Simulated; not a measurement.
# The complex V_Sr-V_O in SrO (Fm-3m) at charge +1, part 2 of 2

Aim: the structure, spin and electronic states of V_Sr-V_O in SrO (Fm-3m) with charge +1. The model is a cell of 54 host atoms with 1 Sr and 1 O taken out.

Plane-wave PAW DFT, r2SCAN; relaxation and single points of a defect supercell at fixed charge in a uniform background.

So far: Starting point; Geometry, r2SCAN.

### Step 2. Geometry, r2SCAN (continued)

Level of this step: plane-wave PAW DFT, r2SCAN; relaxation of all atoms of a defect supercell at fixed charge in a uniform background; PAW set soft_1.

Relaxation path:

```
step  energy less that of the first step (eV)  largest force component (eV/Å)
   1                                   0.0000                          2.0650
   2                                  -1.9446                          0.6685
   3                                  -2.3095                          0.1670
   4                                  -2.3137                          0.2276
   5                                  -2.3279                          0.0367
   6                                  -2.3283                          0.0573
   7                                  -2.3286                          0.0124
```

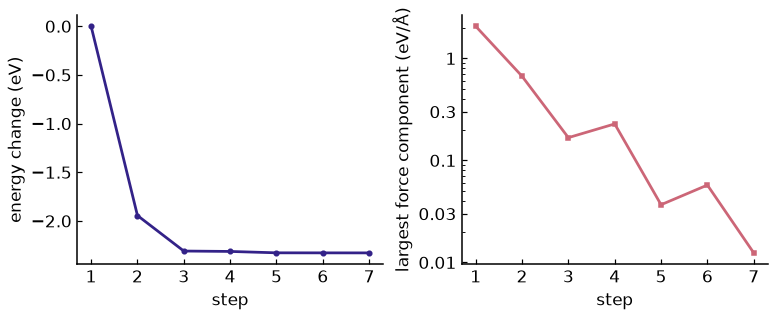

Energy and largest force along the relaxation.

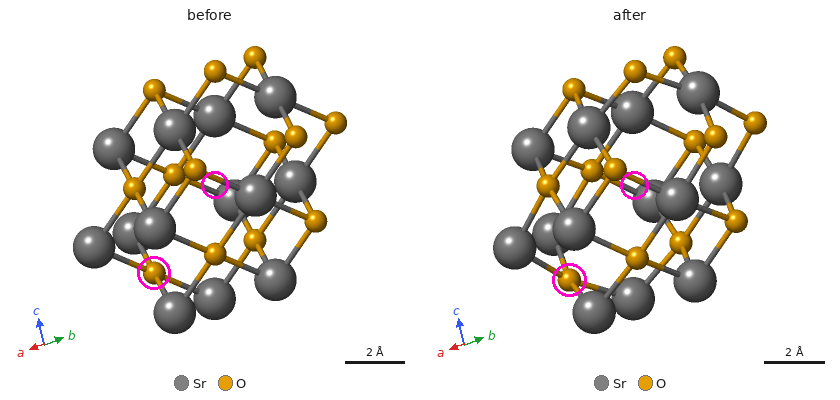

Before and after: the atoms that start within 5 Å of the centre. O44, which moves most, is ringed if it is among them. A ring with no atom in it marks the empty centre.

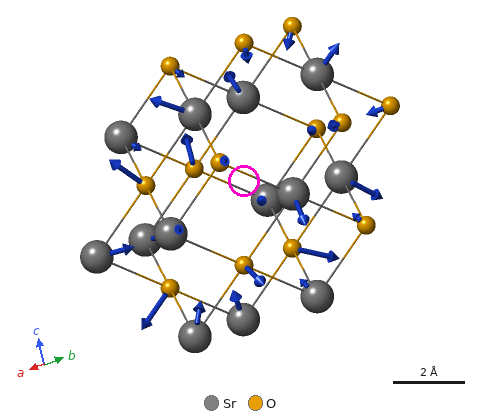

Displacements in the relaxation from the typed sites near the centre, exaggerated, the mean shift taken out; the longest in the cell stands for 0.21 Å. A ring marks the centre wherever it is empty.

The atoms that moved most (Å, from the sites as typed, ahead of the random displacement, the mean shift of all atoms taken out):

```
atom      dx      dy      dz  length
 O44  -0.214   0.000   0.000   0.214
 O46   0.039   0.209  -0.002   0.213
 O50   0.040  -0.001   0.209   0.213
 O29   0.040   0.002  -0.208   0.212
 O33   0.039  -0.208   0.001   0.211
Sr32  -0.014  -0.001   0.190   0.190
Sr28  -0.014   0.190  -0.001   0.190
Sr15  -0.013  -0.189   0.001   0.190
```

The largest force component ends at 0.0124 eV/Å, within the tolerance of 0.02 eV/Å. The energy fell by 2.33 eV, counted from the randomly displaced start.

Neighbours of the ideal centre at the end:

```
atom  distance (Å)
Sr11         3.044
Sr28         3.047
Sr15         3.050
 O29         3.052
Sr32         3.053
 O46         3.057
 O33         3.058
 O50         3.062
```

### Step 3. Levels and charges at this geometry

Defect states can disperse in a cell of this size, so the energy is taken again at a 2×2×2 shifted mesh, on the relaxed structure. This run also reports how far each state near the gap is spread, and the spin density at the nuclei.

The sampling is now a 2×2×2 shifted mesh.

The input, qp1_M1.point/input.yaml:

```yaml
crystal:
  checkpoint: "../qp1_M1.relax.run"
  host: checkpoint
total_charge: 1
basis:
  ecutwfc: 500
  xc_grid: 2
hamiltonian:
  xc: r2scan
  pseudopotentials: { kind: paw, paw: { folder: soft_1 } }
kpoints:
  mp_grid: { grid: [2, 2, 2], shift: [0.5, 0.5, 0.5] }
magnetization:
  spin_polarized: true
  initial_magnetization: 1
  spin_locking: { lock_magnetization: hard }
scf:
  occupations: { method: fermi_dirac, width: 0.01 }
  max_iter: 80
output:
  forces: true
  eigenvalues: true
  charged_corrections:
    epsilon: 3.86
    static_epsilon: 21.43
    defect_position: [0.416667, 0.583333, 0.583333]
  eigenstates: { localisation: true }
  populations: true
  efg: {}
checkpoint:
  read: "../qp1_M1.relax.run"
  write: "../qp1_M1.point.run"
  compress: false
  write_wavefunctions: false
  write_every: 100000
```

Run with:

```
dft run input.yaml --threads 4 --pin off --max-ram 15073MiB --backend cpu --events-out ev --progress --plain --runs-dir out
```

Numbers of over 12 decimals in the logs are rounded to 6 here.

The log of the run:

```text
[...]
crystal.checkpoint: the structure is that of <dir>, a `relax` run, at its step 7: its result, under r2scan at a charge of 1 e; 52 atoms read, 0 with a starting moment; crystal.structure_sha256 for this input is
Sr: output.efg is read without spin–orbit coupling, which moves field gradients at and beside such atoms by some per cent and up to a factor of two; PAW files take it under magnetization.noncollinear and magnetization.spin_orbit
[...]
Crystal: 52 atoms, lattice volume = 927.516 Å³
Basis set: ecut = 500 eV, 23505 PW (Γ), exchange–correlation on 160×160×160 points (8 copies of the dense FFT grid, shifted against one another)
Bands: 260, of which v1, the nominal top of the filled ones, is band 208 counted from 1 (207 counted from 0)
Symmetry: 1 space group operations
[...]
k-points: 4 of 8 (time reversal used)
[...]
Stability of the state it starts from, as read at its close in the collinear treatment: not read, because the mixer in use, unlike msr1, does not test its closes by its own steps (another_mixer); its run was given moments
Starting moments: Σ|m| = 1 μB on 52 of 52 sites; this step starts from the density that it was given
[...]
SCF iter  16: F=-107307.637374 eV  HF=-107307.637374 eV  |F-HF|=2.49e-9  |Δ(HF+E_count)|=   1.43e-9  Δρ=4.41e-7 (↑3.76e-7 ↓4.41e-7)  dr2=5.27e-9  dr2_τ=5.39e-11  dr2_m=8.79e-11  M=1.000 μB ∫|m|=1.216 μB  ethr=4.14e-12  ⟨swp⟩=2.5  Hψ=3828  notcnv=0
SCF 1 converged in 16 iterations: F = -107307.637374 eV  dr2 = 5.27e-9
[...]
this state was not tested for a lower state beside it, because the mixer in use, unlike msr1, does not test its closes by its own steps (another_mixer; see scf.mixing.algorithm and scf.lower_state_search)
SCF converged after 16 iterations
Magnetization: 1.0000 μB (208.0000 up, 207.0000 down)
Absolute magnetization: 1.2149 μB (∫|ρ↑−ρ↓|, with the PAW one-centre terms)
[...]
Per-site moments (μB) at R_I (Å): [(-0.000275473, 1.060921), (0.106834, 0.989441), (-0.000243603, 1.065104), [... 49 left out ...]
Free energy (F): -107307.637374 eV
[...]
Internal energy: -107307.634715 eV  (E = F + TS)
E sigma→0 (E₀):  -107307.636044 eV
Entropy (-TS):   -0.002659 eV (-0.051 meV/atom)
Fermi energy:    7.075785 (↑ 8.391322, ↓ 7.075713) eV
[...]
--- Forces (eV/Å), atoms counted from 1 ---
  atom   1  Sr    -0.01863103     0.00234895     0.00249697
  atom   2  O      0.00785854    -0.00223795    -0.00155726
  [... 6 atoms left out ...]
  atom   9  Sr     0.00427475    -0.03266534    -0.03165059
  [... 1 atom left out ...]
  atom  11  Sr     0.01155243    -0.00693439     0.00629826
  [... 3 atoms left out ...]
  atom  15  Sr     0.00985393     0.00632285    -0.00748864
  [... 2 atoms left out ...]
  atom  18  O      0.00456696     0.00215410     0.00165325
  [... 9 atoms left out ...]
  atom  28  Sr     0.01169134    -0.01103068     0.00496803
  atom  29  O     -0.00839025    -0.02053120     0.02280960
  [... 2 atoms left out ...]
  atom  32  Sr     0.01156065     0.00507742    -0.01077636
  atom  33  O     -0.00617630     0.02284646    -0.02016815
  [... 12 atoms left out ...]
  atom  46  O     -0.00070208    -0.02712504     0.02015272
  [... 3 atoms left out ...]
  atom  50  O     -0.00199180     0.01952722    -0.02655283
  [... 2 atoms left out ...]
  max |Σ_I F_I| component: 6.99e-3 eV/Å
--- PAW observables at the nuclei: V_zz in 10²¹ V/m², potentials from the cell's mean, atoms counted from 1 ---
  [... 16 lines on atoms farther from the defect left out ...]
  atom   9  Sr V_zz =    +1.942298   η = 0.7145   by run symmetry: allowed
            electrostatic potential = -5510.830670 V   contact ρ = 414135.365670 e/Å³   contact ρ_s (e/Å³): all electrons -0.132862, valence -0.127456
  [... 2 lines on atoms farther from the defect left out ...]
  atom  11  Sr V_zz =   +12.364876   η = 0.1425   by run symmetry: allowed
[...]
atom  15  Sr V_zz =   +12.362181   η = 0.1407   by run symmetry: allowed
[...]
atom  18  O  V_zz =    +1.047514   η = 0.2062   by run symmetry: allowed
[...]
atom  28  Sr V_zz =   +12.348362   η = 0.1377   by run symmetry: allowed
[...]
atom  29  O  V_zz =    +4.336805   η = 0.0098   by run symmetry: allowed
[...]
atom  32  Sr V_zz =   +12.353033   η = 0.1388   by run symmetry: allowed
[...]
atom  33  O  V_zz =    +4.362403   η = 0.0087   by run symmetry: allowed
[...]
atom  46  O  V_zz =    +4.317574   η = 0.0153   by run symmetry: allowed
[...]
atom  50  O  V_zz =    +4.303742   η = 0.0151   by run symmetry: allowed
[...]
--- Charged-cell corrections in eV (Makov–Payne, q = +1.000 e, ε = 3.860 of the electrons, 21.430 with the ions) ---
[...]
E_corr1          = +0.552417  (monopole, q²α_M/2εL)
  F Makov-Payne    = n/a  (the rows are of the electrons' constant alone; dft place-levels tells what screens the charge)
[...]
--- Band table (eV; the first three rows and the last of 8) ---
[...]
[... further k-points left out ...]
--- Löwdin populations: 52 sites ---
  site symbol       q [e]    m [muB]
     0     Sr      8.3291    -0.0004
     1      O      7.3201     0.1129
  [... 6 atoms left out ...]
     8     Sr      8.3217    -0.0034
  [... 1 atom left out ...]
    10     Sr      8.3130    -0.0018
  [... 3 atoms left out ...]
    14     Sr      8.3130    -0.0018
  [... 2 atoms left out ...]
    17      O      7.3736     0.0001
  [... 9 atoms left out ...]
    27     Sr      8.3131    -0.0018
    28      O      7.2836     0.1887
  [... 2 atoms left out ...]
    31     Sr      8.3131    -0.0018
    32      O      7.2830     0.1897
  [... 12 atoms left out ...]
    45      O      7.2841     0.1877
  [... 3 atoms left out ...]
    49      O      7.2844     0.1872
  [... 2 atoms left out ...]
  spilling = 0.018024 (of n_electrons = 415.000000)
```

Wall time 5.1 min (4 threads of Arm Neoverse V2, shared host); peak memory 6.2 GiB.

Under r2SCAN at a 2×2×2 shifted mesh the largest force component on this structure is 0.04 eV/Å.

From eigenstates.tsv, first k-point; energies on the run's zero. The participation number counts the atoms that a state is spread over, of 52; bands count from 0.

```
spin  band  energy (eV)  occupation  participation  largest share on  share
down   201        6.929        1.00           18.6               O16   0.09
down   202        6.969        1.00           17.2               O20   0.10
down   203        6.971        1.00           20.5               O16   0.08
down   204        7.006        1.00           13.6               O44   0.21
down   205        7.018        1.00           17.0               O27   0.10
down   206        7.051        0.93           10.2               O44   0.27
down   207        7.149        0.00            9.3               O46   0.15
down   208        9.781        0.00            8.7              Sr17   0.17
down   209       11.471        0.00           41.9              Sr45   0.04
down   210       11.489        0.00           46.5               Sr1   0.03
down   211       11.509        0.00           45.3              Sr17   0.04
  up   202        6.895        1.00           15.1               O16   0.12
  up   203        6.905        1.00           19.7               O44   0.10
  up   204        6.905        1.00           20.7               O16   0.09
  up   205        6.939        1.00            7.9               O44   0.32
  up   206        7.000        1.00           20.2               O27   0.08
  up   207        7.007        1.00           12.3               O27   0.11
  up   208        9.770        0.00            8.6              Sr17   0.17
  up   209       11.470        0.00           41.9              Sr45   0.04
  up   210       11.489        0.00           46.5               Sr1   0.03
  up   211       11.509        0.00           45.3              Sr17   0.04
  up   212       11.953        0.00           37.9              Sr17   0.08
```

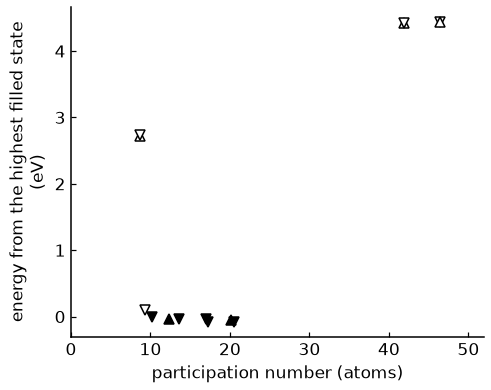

States next to the filling edge at the first k-point: energy against spread. Filled marks are occupied, open marks empty; triangles up and down are the spins.

Under r2SCAN at the first k-point of a 2×2×2 shifted mesh, the highest filled state is spin down, spread over 10 of 52 atoms, and the lowest empty one, 0.10 eV above it, is spin down, spread over 9 of 52 atoms.

Löwdin populations of the atoms near the centre, and their excess over far atoms of the same element, which can also hold differences between inequivalent host sites (the log counts sites from 0):

```
atom  distance from the centre (Å)  electrons  excess
Sr11                          3.04      8.313  -0.014
Sr28                          3.05      8.313  -0.014
Sr15                          3.05      8.313  -0.014
 O29                          3.05      7.284  -0.075
Sr32                          3.05      8.313  -0.014
 O46                          3.06      7.284  -0.074
 O33                          3.06      7.283  -0.075
 O50                          3.06      7.284  -0.074
```

The largest moments in the atoms' spheres: O33 0.17, O29 0.17, O46 0.17, O50 0.17, O2 0.11, O12 0.04 μB.

Isotropic hyperfine couplings from the contact spin densities (Fermi contact term with core polarisation, no dipolar part), the largest:

```
atom  isotope  distance from the centre (Å)  contact spin density (e/Å³)  A (MHz)
 O33      17O                          3.06                        0.162    -14.5
 O29      17O                          3.05                        0.161    -14.5
 O46      17O                          3.06                        0.160    -14.4
 O50      17O                          3.06                        0.160    -14.3
  O2      17O                          6.39                        0.104     -9.3
 Sr9     87Sr                          3.81                       -0.133      3.8
Sr43     87Sr                          3.82                       -0.132      3.8
Sr30     87Sr                          3.82                       -0.121      3.5
Sr23     87Sr                          3.81                       -0.121      3.5
 O12      17O                          5.91                       0.0382     -3.4
```

From the caveats of place-levels on the r2SCAN run of this state at a 2×2×2 shifted mesh, each cut to its opening words:

- charge +1 (1 μB): it parts from the run at its places by a charge that spreads by about 2.7 Å along one vector (1.5 Å or more is wide), by its potential at epsilon 3.86, taken [...]
- charge +1 (1 μB): its alignment with the host at atomic sites is doubtful: the cell is too small to show whether the defect's potential has decayed: take a larger one
- charge +1 (1 μB): the far atoms show a dipole or second moment of the defect's charge, for which the correction takes or leaves out 8.496 eV: further moments aren't read, and [...]
- charge +1 (1 μB): flagged: stability check not made

### Step 4. Summary of results

```
charge                                                                 : +1
total moment                                                           : 1.00 μB, locked in the input
energy gained in the first finished relaxation of this state as set up : 2.33 eV, from the randomly displaced start
largest displacement from the ideal sites                              : 0.21 Å
atoms nearest to the centre                                            : Sr 3.04, Sr 3.05, Sr 3.05, O 3.05, Sr 3.05, O 3.06, O 3.06, O 3.06 Å
correction by place-levels, image charge and alignment (r2SCAN)        : -0.43 eV
highest filled state at the first k-point                              : spin down, spread over 10 of 52 atoms
lowest empty state at the first k-point                                : 0.10 eV above it, spin down, spread over 9 of 52 atoms
largest moment in an atom's sphere                                     : 0.17 μB on O33; 3 others come within a tenth of that
largest contact hyperfine coupling                                     : -14.5 MHz (17O, O33)
```

In words: At charge +1 the cell relaxes by 2.33 eV from its start (a figure that depends in part on that start) in its first finished relaxation; after the last one (r2SCAN) atoms stand up to 0.21 Å from the ideal sites; at the first k-point the highest filled state is spread over 10 of 52 atoms and the lowest empty one lies 0.10 eV above it. place-levels (r2SCAN) holds charge +1 at 1 μB, and puts (+1/0) at 0.09 eV above the valence top, with a gap of 3.80 eV. The energy fell by 2.329 eV from the randomly displaced start; against the sites as typed, O44 ends farthest off, by 0.21 Å, once the mean shift is taken out. Against a neutral run at the same places, place-levels reads the difference in charge as wide (2.69 Å where it is widest against the cell, wide from 1.55 Å); the carrier so read can be that of either run. Keep in mind: r2SCAN makes the gap too small and tends to spread out bound carriers.

[Logs are printed without paths, hosts, clocks, repeated set-up lines and the standing remarks that a program may print on its own settings, such as how far it seeks lower states.]

[Hosts, paths, dates, database ids (printed as entryN), source tags and the programs' standing remarks are cut or masked in the printed files.]

[A defect's name tells the site on which it was built; relaxed atoms can leave that site.]

[For some hosts the program warned that the k-mesh of the response run may be too coarse for force constants and the static dielectric constant; such warnings are not shown here.]
